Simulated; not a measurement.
**Predicting a coupling of CsNiI3 from a short series in U**

How does one exchange coupling of CsNiI3 follow the Hubbard U? One row of the series is withheld as a test of the fit.

Method: PBEsol with U = 6 eV on Ni d; plane-wave spin-polarised DFT, collinear, default PAW files, exchange couplings from one run's states.

In doubt: warnings of the run leave room for a lower electronic state (in some of the runs), so energies may not be the lowest and differences between runs may mislead.

## 1. Set-up

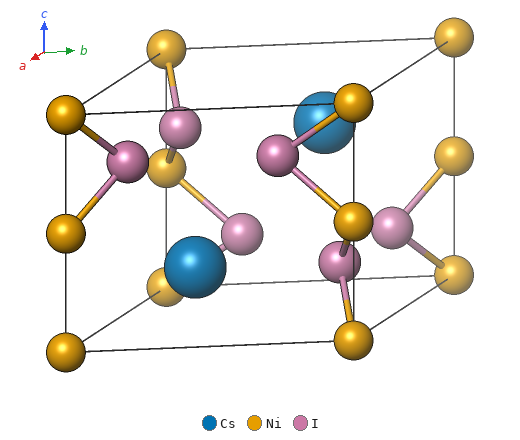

Start, viewed slightly off an axis; caesium blue, nickel orange, iodine pink. Bonds to atoms that aren't drawn are left out. Some periodic images of atoms are drawn too.

## 2. The reference run

Input file input.yaml:

```yaml
crystal:
  lattice:
    - [7.9469, 0.0, 0.0]
    - [-3.97345, 6.8822172813, 0.0]
    - [0.0, 0.0, 6.6575]
  atoms:
    - { symbol: Cs, position: [0.3333333333, 0.6666666667, 0.75] }
    - { symbol: Cs, position: [0.6666666667, 0.3333333333, 0.25] }
    - { symbol: Ni, position: [0.0, 0.0, 0.0], spin: 1.5 }
    - { symbol: Ni, position: [0.0, 0.0, 0.5], spin: -1.5 }
    - { symbol: I, position: [0.159475, 0.31895, 0.25] }
    - { symbol: I, position: [0.840525, 0.159475, 0.75] }
    - { symbol: I, position: [0.68105, 0.840525, 0.25] }
    - { symbol: I, position: [0.840525, 0.68105, 0.75] }
    - { symbol: I, position: [0.159475, 0.840525, 0.25] }
    - { symbol: I, position: [0.31895, 0.159475, 0.75] }
magnetization:
  spin_polarized: true
kpoints:
  mp_grid: { grid: [4, 4, 4] }
  band_path:
    path:
      - [0.0, 0.0, 0.0]
      - [0.5, 0.0, 0.0]
      - [0.3333333333, 0.3333333333, 0.0]
      - [0.0, 0.0, 0.0]
      - [0.0, 0.0, 0.5]
      - [0.5, 0.0, 0.5]
      - [0.3333333333, 0.3333333333, 0.5]
    npoints: 11
hamiltonian:
  xc: pbesol
  hubbard:
    sites: [{ species: Ni, l: d, u_eff: 6.0, starting_ns: occupation_matrices }]
    projectors: ortho-atomic
scf:
  occupations: { method: fermi_dirac, width: 0.05 }
  lower_state_search: "off"
output:
  write_bands: true
  eigenstates:
    nscf_kmesh: { grid: [4, 4, 4] }
    top_band: c156
    exchange_couplings: { magnetic: [{ species: Ni }] }
checkpoint:
  read: ground.run
```

The run is started by

```bash
dft run input.yaml --threads 8 --pin off --max-ram 15360MiB --backend cpu --events-out ev --progress --plain --runs-dir out
```

Numbers of over 12 decimals in the logs are rounded to 6 here.

The log of the run:

```text
[...]
k-point 0 ↑: bands = [... 74 lower, 5.5382, 5.6338, 5.6338, 5.9063, 7.5917, 7.5917, 8.9303, 9.3594, ... 14 higher]
  k-point 1 ↑: bands = [... 74 lower, 5.5982, 5.6827, 5.6827, 5.7472, 7.5708, 7.5708, 8.6683, 9.6973, ... 14 higher]
  k-point 2 ↑: bands = [... 74 lower, 5.4334, 5.4334, 5.6947, 5.6947, 7.5490, 7.5490, 8.9702, 9.1220, ... 14 higher]
  k-point 12 ↓: bands = [... 74 lower, 5.1381, 5.3116, 5.4409, 5.4584, 7.3112, 7.4380, 9.8339, 9.9953, ... 14 higher]
Occupation matrices written to <dir>
[key lines of the parts left out:]
SCF converged after 25 iterations
Magnetization: 0.0000 μB (78.0000 up, 78.0000 down)
Free energy (F): -67378.789656 eV
Fermi energy:    6.534659 eV
```

Run time: 2.5 min. Hardware: 8 threads of Arm Neoverse V2, shared host; peak memory 3.9 GiB.

The state is antiferromagnetic, the couplings are taken by the formula for constrained moments, and E = −Σ J_ij e_i·e_j over ordered pairs of unit vectors. The series follows the Ni–Ni pairs at 3.33 Å that are the strongest in this run. The other runs read the same saved state with another U_eff and converge it again.

## 3. The series

| U (eV) | J (meV) | mean-field temperature (K) | largest moment (μB) | cheapest rotation on the mesh | gap |
| --- | --- | --- | --- | --- | --- |
| 3 | -2.521 | 58.7 | 1.34 | negative | open |
| 4.5 | -2.363 | 51.3 | 1.41 | negative | open |
| 6 | -2.211 | 44.9 | 1.48 | negative | open |
| 7.5 | ? | ? | ? | ? | ? |
| 9 | -1.747 | 31.6 | 1.66 | negative | open |

The cheapest rotation is the lowest energy of a small turn of the moments; a negative one marks a state that is not the lowest by its couplings. Wanted: J at U = 7.5 eV.

## 4. The fit

As a first guess: antiferromagnetic exchange by virtual hops, direct or through an anion, goes as t²/(U + Δ) in its simplest form, with a hopping t and an offset Δ that U does not change. Then 1/|J| is a straight line in U: 1/|J| = a + b U.

| x = U | y = 1/\|J\| | x − x̄ | y − ȳ | fit |
| --- | --- | --- | --- | --- |
| 3 | 0.3967 | -2.62 | -0.0645 | 0.3833 |
| 4.5 | 0.4232 | -1.12 | -0.0379 | 0.4278 |
| 6 | 0.4523 | 0.375 | -0.00885 | 0.4723 |
| 9 | 0.5724 | 3.38 | 0.111 | 0.5613 |

With x̄ = 5.625 and ȳ = 0.4611, least squares gives b = Σ(x − x̄)(y − ȳ)/Σ(x − x̄)² = 0.02967 and a = ȳ − b x̄ = 0.2942. At x = 7.5 the line gives y = 0.5168, so J = -1.94 meV.

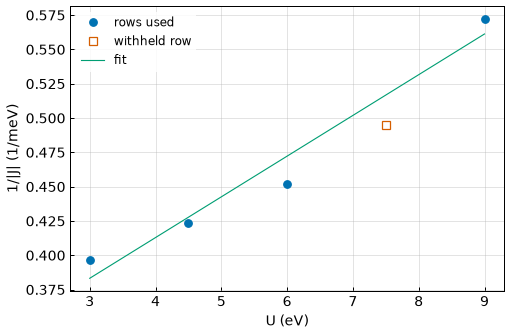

The straight-line fit, with the withheld run beside it.

## 5. Outcome

| Quantity | Value |
| --- | --- |
| J predicted by the fit | -1.94 meV |
| J of the withheld run | -2.02 meV |
| mean-field temperature of the withheld run | 38.6 K |
| largest moment of the withheld run | 1.57 μB |
| its cheapest rotation and gap | negative, open |

**Reading.** The fit predicts -1.94 meV, and the withheld run gave -2.02 meV: a miss of 4.3 %. The line holds the rows used within 5 % of J. No offset Δ is read from this fit. A straight line in J itself holds these rows as well or better (within 3 %), so the series does not single out the hopping form. In 5 of the 5 runs the program gave no Tyablikov temperature (state not lowest). In every row the state is not the lowest by its own couplings, so another order may lie lower. Where the cheapest rotation is negative the state is not the lowest by its own couplings, or nearly so, and the mean-field temperature can be that of another order; the fit is made on J alone.

To bear in mind: Temperatures are mean-field values for classical spins, which lie above the model's own transition. Against total energies, these couplings put the other orders at 11 meV («ferro ++», self-consistent 12) a magnetic atom above «antiferro +−» (free energies at a smearing of 0.05 eV; pairs out to 10.0 Å, the last 1 Å of which moves the sums by up to 2.2e-4 meV; q in fractions of the reciprocal vectors of the smallest cell). The cell is a database entry; whether it is the phase that this substance takes at low temperature was not checked, so the results belong to this structure alone. The program's own search for lower states was off in the run that this rests on.

[Logs and program files are shortened in this print: banners, set-up blocks, solver, clock and traceback lines can be left out without a mark of their own.]

[Logs are printed without paths, hosts, clocks, repeated set-up lines and the standing remarks that a program may print on its own settings, such as how far it seeks lower states.]

[Hosts, paths, dates, database ids (printed as entryN), source tags and the programs' standing remarks are cut or masked in the printed files.]

[Where a cell is said to come from a database of computed structures, the database is the Materials Project.]
